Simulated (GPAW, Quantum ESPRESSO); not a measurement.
# Cl K-edge XANES of CdCl2 (R-3m), part 2 of 4

Do two independent programs agree on the Cl K edge of CdCl2 (R-3m)? The same cell and functional are run with XSpectra and with GPAW.

Quantum ESPRESSO 7.5 and GPAW 26.7.0; core-hole supercells, plane-wave PAW LDA.

So far. Step 2 (Ground state of the crystal (Quantum ESPRESSO)): The mesh shows a gap of 3.07 eV, so the hole is first treated in a charged cell, without the excited electron. Step 3 (Spectrum without a core hole, Cl atom 2 (Quantum …): Main maxima below 24 eV (height): 1.5 eV (2.05), 6.2 eV (1.91), 7.3 eV (1.93), 17.0 eV (1.35), 19.2 eV (1.23) and 22.2 eV (1.13). A K edge sees empty p states on the absorber.

The database entry behind the starting cell has ideal inner coordinates that were not refined, so it need not match the best structure at ambient conditions.

## Step 6: The atom with a core hole (Quantum ESPRESSO)

Level of this step: all-electron atom with a core hole and its PAW potential, LDA, scalar-relativistic (Quantum ESPRESSO).

The frozen core must hold the hole, so the absorber gets a data set of its own.

Cl.lda-nl-kjpaw-1sch.ld1.in reads:

```
&input
   title='Cl', zed=17., rel=1, iswitch=3, dft='PZ',
   config='1s1 2s2 2p6 3s2 3p6 3d-1'
/
&inputp
   file_pseudopw='Cl.lda-nl-kjpaw-1sch.UPF', author='',
   lpaw=.true.,
   pseudotype=3,
   lloc=2,
   which_augfun='PSQ',
   rmatch_augfun_nc=.true.,
   nlcc=.true.,
   new_core_ps=.true.,
   rcore=1.3,
   tm=.true.,
   zval=8,
   lgipaw_reconstruction=.true., use_paw_as_gipaw=.true.
/
5
3S  1  0  2.00  0.00  1.20  1.30  0.0
3S  1  0  0.00  6.20  1.20  1.30  0.0
3P  2  1  6.00  0.00  1.30  1.60  0.0
3P  2  1  0.00  3.20  1.30  1.60  0.0
3D  3  2  0.00  1.50  1.10  1.10  0.0
```

The run is started by

```console
$ ld1.x < Cl.lda-nl-kjpaw-1sch.ld1.in > Cl.lda-nl-kjpaw-1sch.ld1.out
```

Output:

```text
     [... banner and references ...]
PAW data will be used for GIPAW calculation
     --------------------------- All-electron run ----------------------------

     Cl
     scalar relativistic calculation

     atomic number is 17.00
     dft =PZ   lsd =0 sic =0 latt =0  beta=0.20 tr2=1.0E-14
     Exchange-correlation= PZ
                           (   1   1   0   0   0   0   0)
     mesh =1157 r(mesh) = 101.16842 a.u. xmin = -7.00 dx = 0.01250
     1 Ry =  13.60569312 eV, c = 137.03599908

     n l     nl                  e(Ry)          e(Ha)          e(eV)
     1 0     1S 1( 1.00)      -214.4565      -107.2282     -2917.8290
     2 0     2S 1( 2.00)       -20.9292       -10.4646      -284.7562
     2 1     2P 1( 6.00)       -16.9142        -8.4571      -230.1290
[...]
final scf error:  8.5E-15 reached in  36 iterations

     Etot =    -712.933733 Ry,    -356.466867 Ha,   -9699.957589 eV

     Ekin =     714.722891 Ry,     357.361445 Ha,    9724.300320 eV
     Encl =   -1743.980913 Ry,    -871.990456 Ha,  -23728.069109 eV
     Eh   =     361.619279 Ry,     180.809639 Ha,    4920.080937 eV
     Exc  =     -45.294990 Ry,     -22.647495 Ha,    -616.269738 eV

     normalization and overlap integrals

     s(1S/1S) =  1.000000  <r> =   0.0896  <r2> =    0.0108  r(max) =   0.0588
     s(1S/2S) = -0.001298
     s(1S/3S) = -0.000424
     s(2S/2S) =  1.000000  <r> =   0.4258  <r2> =    0.2151  r(max) =   0.3471
     s(2S/3S) = -0.000231
     s(2P/2P) =  1.000000  <r> =   0.3790  <r2> =    0.1784  r(max) =   0.2806
     s(2P/3P) = -0.000172
     s(3S/3S) =  1.000000  <r> =   1.4379  <r2> =    2.4127  r(max) =   1.1964
     s(3P/3P) =  1.000000  <r> =   1.6620  <r2> =    3.3377  r(max) =   1.2895

[...]
final scf error:  8.5E-15 reached in  36 iterations

     Etot =    -712.933733 Ry,    -356.466867 Ha,   -9699.957589 eV

     Ekin =     714.722891 Ry,     357.361445 Ha,    9724.300320 eV
     Encl =   -1743.980913 Ry,    -871.990456 Ha,  -23728.069109 eV
     Eh   =     361.619279 Ry,     180.809639 Ha,    4920.080937 eV
     Exc  =     -45.294990 Ry,     -22.647495 Ha,    -616.269738 eV

     normalization and overlap integrals

     s(1S/1S) =  1.000000  <r> =   0.0896  <r2> =    0.0108  r(max) =   0.0588
     s(1S/2S) = -0.001298
     s(1S/3S) = -0.000424
     s(2S/2S) =  1.000000  <r> =   0.4258  <r2> =    0.2151  r(max) =   0.3471
     s(2S/3S) = -0.000231
     s(2P/2P) =  1.000000  <r> =   0.3790  <r2> =    0.1784  r(max) =   0.2806
     s(2P/3P) = -0.000172
     s(3S/3S) =  1.000000  <r> =   1.4379  <r2> =    2.4127  r(max) =   1.1964
     s(3P/3P) =  1.000000  <r> =   1.6620  <r2> =    3.3377  r(max) =   1.2895

     ------------------------ End of All-electron run ------------------------

     ---------------------- Testing the pseudopotential ----------------------

     Cl
     scalar relativistic calculation

     atomic number is 17.00   valence charge is  8.00
     dft = SLA  PZ   NOGX NOGC   lsd =0 sic =0 latt =0  beta=0.20 tr2=1.0E-14
     mesh =1157 r(mesh) = 101.16842 xmin = -7.00 dx = 0.01250

     n l     nl             e AE (Ry)        e PS (Ry)    De AE-PS (Ry)
     1 0     3S   1( 2.00)       -1.70167       -1.70168        0.00002
     2 1     3P   1( 6.00)       -0.77163       -0.77164        0.00001

     eps = 8.3E-17  iter =  4

     Etot =    -712.933733 Ry,    -356.466867 Ha,   -9699.957589 eV
     Etotps =   -78.621494 Ry,     -39.310747 Ha,   -1069.699917 eV

     Ekin =      52.885453 Ry,      26.442727 Ha,     719.543245 eV
     Encl =    -122.473888 Ry,     -61.236944 Ha,   -1666.342138 eV
     Ehrt =      36.261926 Ry,      18.130963 Ha,     493.368632 eV
     Ecxc =     -45.294984 Ry,     -22.647492 Ha,    -616.269656 eV
     (Ecc =      -0.379933 Ry,      -0.189966 Ha,      -5.169246 eV)

     ---------------------- End of pseudopotential test ----------------------
```

Run time: 0.67 s. Hardware: 1 MPI rank of Arm Neoverse V2, shared host; peak memory 0.12 GiB.

Removing the core electron and adding it to the valence shell costs the free atom 2820.4 eV.

## Step 7: Supercell with FCH, Cl atom 2 (Quantum ESPRESSO)

The holes are 7.3 Å apart. The excited electron is left out and a uniform background balances the charge.

scf.in reads:

```
&control
   calculation='scf', prefix='x', pseudo_dir='../pp', outdir='tmp', tprnfor=.true.
/
&system
   ibrav=0, nat=12, ntyp=3, nbnd=56
   ecutwfc=51, ecutrho=560
   occupations='fixed'
   tot_charge=1
/
&electrons
   conv_thr=1.2e-07, electron_maxstep=120
   mixing_beta=0.5
/
ATOMIC_SPECIES
Cd 1.0 Cd.lda-n-kjpaw.UPF
Cl0 1.0 Cl.lda-nl-kjpaw-1sch.UPF
Cl 1.0 Cl.lda-nl-kjpaw.UPF
CELL_PARAMETERS angstrom
  3.85000000 -2.22279854 5.82000000
  -3.85000000 -2.22279854 5.82000000
  0.00000000 -4.44559707 -5.82000000
ATOMIC_POSITIONS crystal
Cd   0.00000000 0.00000000 0.00000000
Cd   0.50000000 0.50000000 0.00000000
Cd   0.00000000 0.50000000 0.50000000
Cd   0.50000000 0.00000000 0.50000000
Cl0  0.75000000 0.75000000 0.25000000
Cl   0.25000000 0.25000000 0.25000000
Cl   0.75000000 0.25000000 0.75000000
Cl   0.25000000 0.75000000 0.75000000
Cl   0.25000000 0.25000000 0.75000000
Cl   0.75000000 0.75000000 0.75000000
Cl   0.25000000 0.75000000 0.25000000
Cl   0.75000000 0.25000000 0.25000000
K_POINTS automatic
3 3 3 0 0 0
```

The run is started by

```console
$ OMP_NUM_THREADS=1 mpirun --oversubscribe --bind-to none -np 8 pw.x -nk 4 -in scf.in > scf.out
```

Output:

```text
     [... banner and references ...]
[banner, memory and clock lines left out]
using ibrav=0 with symmetry is DISCOURAGED, use correct ibrav instead

     bravais-lattice index     =            0
     lattice parameter (alat)  =      13.8397  a.u.
     unit-cell volume          =    2016.6553 (a.u.)^3
     number of atoms/cell      =           12
     number of atomic types    =            3
     number of electrons       =       104.00
     number of Kohn-Sham states=           56
     kinetic-energy cutoff     =      51.0000  Ry
     charge density cutoff     =     560.0000  Ry
     scf convergence threshold =      1.2E-07
     mixing beta               =       0.5000
     number of iterations used =            8  plain     mixing
     Exchange-correlation= SLA  PZ   NOGX NOGC
                           (   1   1   0   0   0   0   0)

     celldm(1)=  13.839678  celldm(2)=   0.000000  celldm(3)=   0.000000
     celldm(4)=   0.000000  celldm(5)=   0.000000  celldm(6)=   0.000000

     crystal axes: (cart. coord. in units of alat)
               a(1) = (   0.525695  -0.303510   0.794687 )
               a(2) = (  -0.525695  -0.303510   0.794687 )
               a(3) = (   0.000000  -0.607020  -0.794687 )

     reciprocal axes: (cart. coord. in units 2 pi/alat)
               b(1) = (  0.951122 -0.549131  0.419453 )
               b(2) = ( -0.951122 -0.549131  0.419453 )
               b(3) = (  0.000000 -1.098261 -0.419453 )

     PseudoPot. #1 for Cd:     Pseudo is Projector augmented-wave + core cor, Zval = 12.0

     PseudoPot. #2 for Cl:     Pseudo is Projector augmented-wave + core cor, Zval =  8.0

[...]
iteration # 11     ecut=    51.00 Ry     beta= 0.50
     Davidson diagonalization with overlap
     ethr =  2.64E-10,  avg # of iterations =  7.3

     End of self-consistent calculation

          k = 0.0000-0.0000 0.0000 ( 12409 PWs)   bands (ev):

   -15.7578 -10.6561 -10.2058 -10.2058 -10.0907 -10.0907 -10.0668  -9.8056
    -4.3029  -4.3029  -4.1305  -3.6508  -3.6224  -3.6224  -3.6043  -3.6043
    -3.5689  -3.4941  -3.3765  -3.3765  -3.3269  -3.3269  -3.3064  -3.0441
    -3.0441  -3.0045  -2.9814  -2.9814  -2.6534  -2.6534  -2.5646  -0.4862
    -0.2684  -0.2684  -0.0107   0.4241   0.4241   0.6050   1.2701   1.5490
     1.5490   2.0184   2.0184   2.2680   2.6461   2.6461   2.8232   2.8232
     2.8314   2.9700   2.9700   2.9993   5.6252   6.7232   6.7232   7.0688

     [... bands of 5 further k-points ...]

     highest occupied, lowest unoccupied level (ev):     2.9993    5.6252

!    total energy              =   -2102.91829972 Ry
     total all-electron energy =    -51874.106729 Ry
     estimated scf accuracy    <       0.00000003 Ry

     The total energy is the sum of the following terms:
     one-electron contribution =    -227.56218433 Ry
     hartree contribution      =     186.91712528 Ry
     xc contribution           =    -144.91019134 Ry
     ewald contribution        =    -449.33227458 Ry
     one-center paw contrib.   =   -1468.03077475 Ry

     convergence has been achieved in  11 iterations

     Forces acting on atoms (cartesian axes, Ry/au):

     atom    1 type  1   force =    -0.00000000   -0.00000000    0.00477556
     atom    2 type  1   force =     0.00000000    0.05513987   -0.03554028
     atom    3 type  1   force =     0.04775253   -0.02756994   -0.03554028
[...]
atom   11 type  3   force =     0.01086097   -0.00627058    0.02817590
     atom   12 type  3   force =    -0.01086097   -0.00627058    0.02817590

     Total force =     0.139439     Total SCF correction =     0.000438

     XML data file, charge density, pseudopotentials, collected wavefunctions
```

It took 26 s on 8 MPI ranks; peak memory 0.38 GiB; 3.5 min of CPU time.

Energy with the hole: -705783.177 eV, cores included.

## Step 8: Spectrum with FCH, Cl atom 2 (Quantum ESPRESSO)

The Lanczos recursion gives the spectrum without computing empty bands; each polarisation needs a run of its own on the full k mesh. xe0 is set between filled and empty states, and states below it are cut. The file of filecore holds the core orbital, taken from the hole-free data set.

xspectra.in reads:

```
&input_xspectra
   calculation='xanes_dipole', edge='K'
   prefix='x', outdir='tmp', xiabs=2, xe0=4.3123
   xonly_plot=.false., x_save_file='xanes.sav'
   xniter=3000, xcheck_conv=20, xerror=0.005
   xcoordcrys=.false., xepsilon(1)=1, xepsilon(2)=0, xepsilon(3)=0
/
&plot
   xnepoint=413, xemin=-10, xemax=45, terminator=.true., cut_occ_states=.true.
   xgamma=0.4
/
&pseudos
   filecore='../Cl.wfc'
/
&cut_occ
   cut_desmooth=0.1, cut_stepl=0.05, cut_stepu=0.05, cut_ierror=1e-5
/
4 4 4 0 0 0
```

xspectra_1.in, as its differences from xspectra.in of step 8:

```diff
@@ -5,3 +5,3 @@
    xniter=3000, xcheck_conv=20, xerror=0.005
-   xcoordcrys=.false., xepsilon(1)=1, xepsilon(2)=0, xepsilon(3)=0
+   xcoordcrys=.false., xepsilon(1)=0, xepsilon(2)=0, xepsilon(3)=1
 /
```

The run is started by

```console
$ OMP_NUM_THREADS=1 mpirun --oversubscribe --bind-to none -np 8 xspectra.x -nk 8 -in xspectra.in > xspectra.out
```

Output:

```text
     [... banner and references ...]
Reading input_file

     calculation: xanes_dipole

     xepsilon  [cartesian coordinates]:   1.000000   0.000000   0.000000

     xonly_plot: FALSE
        => complete calculation: Lanczos + spectrum plot

     filecore (core-wavefunction file): ../Cl.wfc

     main plot parameters:
        cut_occ_states: TRUE
        gamma_mode:  constant
        -> using xgamma [eV]:  0.40
        xemin [eV]: -10.00
        xemax [eV]:  45.00
        xnepoint:  413
        xe0 [eV]:   4.312300 (energy zero read in input file)

     WARNING: variable ef_r is obsolete

                      Reading SCF save directory: x.save

     tmp/x.save/

     Exchange-correlation= PZ
                           (   1   1   0   0   0   0   0)

     G-vector sticks info

     Message from routine divide_et_impera:
     suboptimal parallelization: some nodes have no k-points

                           Getting the Fermi energy

     From SCF save directory:
        ehomo [eV]:    2.9993 (highest occupied level)
        elumo [eV]:    5.6252 (lowest occupied level)
        ef    [eV]:    2.9993

     -> ef (in eV) will be written in x_save_file

                           Energy zero of the spectrum

     -> ef will NOT be used as energy zero of the spectrum
       (because xe0 read in input file)

     G-vector sticks info

     bravais-lattice index     =            0
     lattice parameter (alat)  =      13.8397  a.u.
     unit-cell volume          =    2016.6553 (a.u.)^3
     number of atoms/cell      =           12
     number of atomic types    =            3
     number of electrons       =       104.00
     number of Kohn-Sham states=           56
     kinetic-energy cutoff     =      51.0000  Ry
     charge density cutoff     =     560.0000  Ry
     Exchange-correlation= PZ
                           (   1   1   0   0   0   0   0)

     celldm(1)=  13.839678  celldm(2)=   0.000000  celldm(3)=   0.000000
     celldm(4)=   0.000000  celldm(5)=   0.000000  celldm(6)=   0.000000

     crystal axes: (cart. coord. in units of alat)
               a(1) = (   0.525695  -0.303510   0.794687 )
               a(2) = (  -0.525695  -0.303510   0.794687 )
               a(3) = (   0.000000  -0.607020  -0.794687 )

     reciprocal axes: (cart. coord. in units 2 pi/alat)
               b(1) = (  0.951122 -0.549131  0.419453 )
               b(2) = ( -0.951122 -0.549131  0.419453 )
               b(3) = (  0.000000 -1.098261 -0.419453 )

     PseudoPot. #1 for Cd:     Pseudo is Projector augmented-wave + core cor, Zval = 12.0

     PseudoPot. #2 for Cl:     Pseudo is Projector augmented-wave + core cor, Zval =  8.0

     PseudoPot. #3 for Cl:     Pseudo is Projector augmented-wave + core cor, Zval =  7.0

     atomic species   valence    mass     pseudopotential
     Cd               12.00     1.00000     Cd( 1.00)
     Cl0               8.00     1.00000     Cl( 1.00)
     Cl                7.00     1.00000     Cl( 1.00)

      6 Sym. Ops. (no inversion) found

   Cartesian axes

     site n.     atom                  positions (alat units)
         1        Cd     tau(   1) = (   0.0000000  -0.0000000   0.0000000  )
         2        Cd     tau(   2) = (   0.0000000  -0.3035100   0.7946866  )
         3        Cd     tau(   3) = (  -0.2628474  -0.4552650   0.0000000  )
         4        Cd     tau(   4) = (   0.2628474  -0.4552650   0.0000000  )
         5        Cl0    tau(   5) = (   0.0000000  -0.6070200   0.9933582  )
         6        Cl     tau(   6) = (   0.0000000  -0.3035100   0.1986716  )
         7        Cl     tau(   7) = (   0.2628474  -0.7587750   0.1986716  )
         8        Cl     tau(   8) = (  -0.2628474  -0.7587750   0.1986716  )
         9        Cl     tau(   9) = (   0.0000000  -0.6070200  -0.1986716  )
        10        Cl     tau(  10) = (   0.0000000  -0.9105300   0.5960149  )
        11        Cl     tau(  11) = (  -0.2628474  -0.4552650   0.5960149  )
        12        Cl     tau(  12) = (   0.2628474  -0.4552650   0.5960149  )

[...]
k(    3) = (   0.0000000  -0.5491307  -0.2097263), wk =   0.0312500
        k(    4) = (   0.0000000  -0.8236961  -0.3145894), wk =   0.0312500
        k(    5) = (  -0.2377806  -0.1372827   0.1048631), wk =   0.0312500
[...]
k(   62) = (   0.0000000  -1.0982615   0.5243157), wk =   0.0312500
        k(   63) = (   0.0000000  -1.3728269   0.4194526), wk =   0.0312500
        k(   64) = (   0.0000000  -1.6473922   0.3145894), wk =   0.0312500

     Dense  grid:   451241 G-vectors     FFT dimensions: ( 108, 108, 108)

     Smooth grid:    99255 G-vectors     FFT dimensions: (  64,  64,  64)

     The potential is recalculated from file :
     tmp/x.save/charge-density

     Starting wfcs are   68 atomic wfcs
     Checking if some PAW data can be deallocated...

               Reading core wavefunction file for the absorbing atom

     ../Cl.wfc successfully read

                              Attributing the PAW radii
                     for the absorbing atom [units: Bohr radius]

        PAW proj 1: r_paw(l= 0)= 1.95  (1.5*r_cut)
        PAW proj 2: r_paw(l= 0)= 1.95  (1.5*r_cut)
        PAW proj 3: r_paw(l= 1)= 2.40  (1.5*r_cut)
        PAW proj 4: r_paw(l= 1)= 2.40  (1.5*r_cut)

        NB: The calculation will not necessary use all these r_paw values.
            - For a edge in the electric-dipole approximation,
              only the r_paw(l=1) values are used.
            - For a K edge in the electric-quadrupole approximation,
              only the r_paw(l=2) values are used.

            - For a L2 or L3 edge in the electric-quadrupole approximation,

              all projectors (s, p and d) are used.

                          Starting XANES calculation
                     in the electric dipole approximation

     Method of calculation based on the Lanczos recursion algorithm
        - STEP 1: Construction of a kpoint-dependent Lanczos basis,
          in which the Hamiltonian is tridiagonal (each 'iter'
          corresponds to the calculation of one more Lanczos vector)
        - STEP 2: Calculation of the cross-section as a continued fraction
          averaged over the k-points.

     ... Begin STEP 1 ...

        Radial transition matrix element(s) used in the calculation of the
        initial vector of the Lanczos basis (|tilde{phi}_abs> normalized)
        | For PAW proj. (l=1) #1: radial matrix element =   0.019254763
        | For PAW proj. (l=1) #2: radial matrix element =   0.026369894

NB: the     8 k-point are not all listed below because npool=  8
        |-------------------------------------------------------------
        ! k-point #     1:  ( 0.0000, -0.0000,  0.0000),  0.0312,   1
        |-------------------------------------------------------------
 okvan= T
        |   Norm of the initial Lanczos vector: 0.18066145E-01
        |   Estimated error at iter     20:   1.00554885
        |   Estimated error at iter     40:   0.40062896
        |   Estimated error at iter     60:   0.30150713
        |   Estimated error at iter     80:   0.13868520
        |   Estimated error at iter    100:   0.10882515
[...]
!   => CONVERGED at iter    400 with error=  0.00489712
        |-------------------------------------------------------------
        ! k-point #     2:  ( 0.0000, -0.2746, -0.1049),  0.0312,   1
        |-------------------------------------------------------------
 okvan= T
        |   Norm of the initial Lanczos vector: 0.18065939E-01
[...]
!   => CONVERGED at iter    400 with error=  0.00346469
        |-------------------------------------------------------------
     [... 5 further k-points ...]
        ! k-point #     8:  (-0.2378, -0.9610, -0.2097),  0.0312,   1
        |-------------------------------------------------------------
 okvan= T
        |   Norm of the initial Lanczos vector: 0.18065019E-01
[...]
|   Estimated error at iter    360:   0.01465561
        |   Estimated error at iter    380:   0.01535692
        |   Estimated error at iter    400:   0.01134339
        !   => CONVERGED at iter    420 with error=  0.00417727

     Results of STEP 1 successfully written in x_save_file
     x_save_file name:
     ->  xanes.sav
     x_save_file version:  2

     ... End STEP 1 ...

     ... Begin STEP 2 ...

     The spectrum is calculated using the following parameters:
        xe0 [eV]:    4.3123
        the occupied states are elimintate from the spectrum
        xemin [eV]: -10.00
        xemax [eV]:  45.00
        xnepoint:  413
        constant broadening parameter [eV]:    0.400
        Core level energy [eV]:  -2822.
         (from electron binding energy of neutral atoms in X-ray data booklet)

     Cross-section successfully written in xanes.dat

     ... End STEP 2 ...

                                END JOB XSpectra
```

Run time: 88 s. Hardware: 8 MPI ranks; peak memory 0.39 GiB; 12 min of CPU time.

The Cl K spectrum, Cl atom 2, full core hole (charged cell) (energy from the lowest empty level; intensity scaled to a mean of 1 over the first 20 eV; the points at xe0, where the cut of filled states can leave a spike, are interpolated; polarised curves are means over the symmetry-equivalent atoms):

```csv
E (eV),isotropic,ε ⊥ c,ε ∥ c
-2.0,0.06,0.06,0.05
-0.5,0.14,0.14,0.13
1.0,1.13,1.14,1.10
2.5,0.44,0.50,0.32
4.0,0.73,0.67,0.85
5.5,1.47,1.75,0.91
7.0,1.81,1.59,2.27
8.5,0.65,0.54,0.86
10.0,0.50,0.45,0.61
11.5,0.61,0.55,0.73
13.0,0.72,0.78,0.60
14.5,0.82,0.90,0.65
16.0,1.19,1.20,1.19
17.5,1.59,1.58,1.61
19.0,1.23,1.15,1.37
20.5,1.01,1.02,0.98
22.0,1.14,1.03,1.37
23.5,0.93,0.97,0.87
25.0,1.22,1.19,1.26
26.5,1.22,1.36,0.94
28.0,1.50,1.63,1.25
29.5,1.37,1.45,1.22
31.0,1.15,1.03,1.38
```

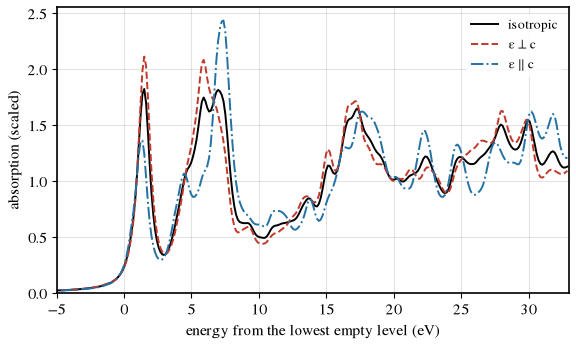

The Cl K edge, Cl atom 2, full core hole (charged cell): main maxima at 1.5, 5.9 and 7.0 eV.

Main maxima below 24 eV (height): 1.5 eV (1.83), 5.9 eV (1.75), 7.0 eV (1.82), 15.1 eV (1.14), 17.3 eV (1.65) and 22.3 eV (1.22). 

The hole costs E(hole) − E(ground) = 2820.38 eV, and the lowest empty level of the hole cell lies at 5.63 eV, which puts the zero at 2826.01 eV. One term is added: -17.80 eV, since the hole is spin-paired here and a spin-polarised one costs that much less in the free atom (computed apart). The photon energy is then 2808.21 eV. The functional and the charged cell's background leave an error in such absolute values: in the free atom LDA prices this hole 9.7 eV below PBE (computed apart), and PBE is itself good to a few eV.

[end of part 2 of 4]

[Banner, clock and machine lines of the logs are left out without a mark of their own.]

[Logs are printed without paths, hosts, clocks, repeated set-up lines and the standing remarks that a program may print on its own settings, such as how far it seeks lower states.]

[Hosts, paths, dates, database ids (printed as entryN), source tags and the programs' standing remarks are cut or masked in the printed files.]

[Lists of maxima count a maximum above −3 eV only where it reaches 4 % of the highest in the window and stands out from its surroundings by 2 % of it (1.5 % where it reaches 55 %); shoulders and weaker maxima are passed over, and of the rest the first, up to two pre-edge ones and the few strongest are named.]
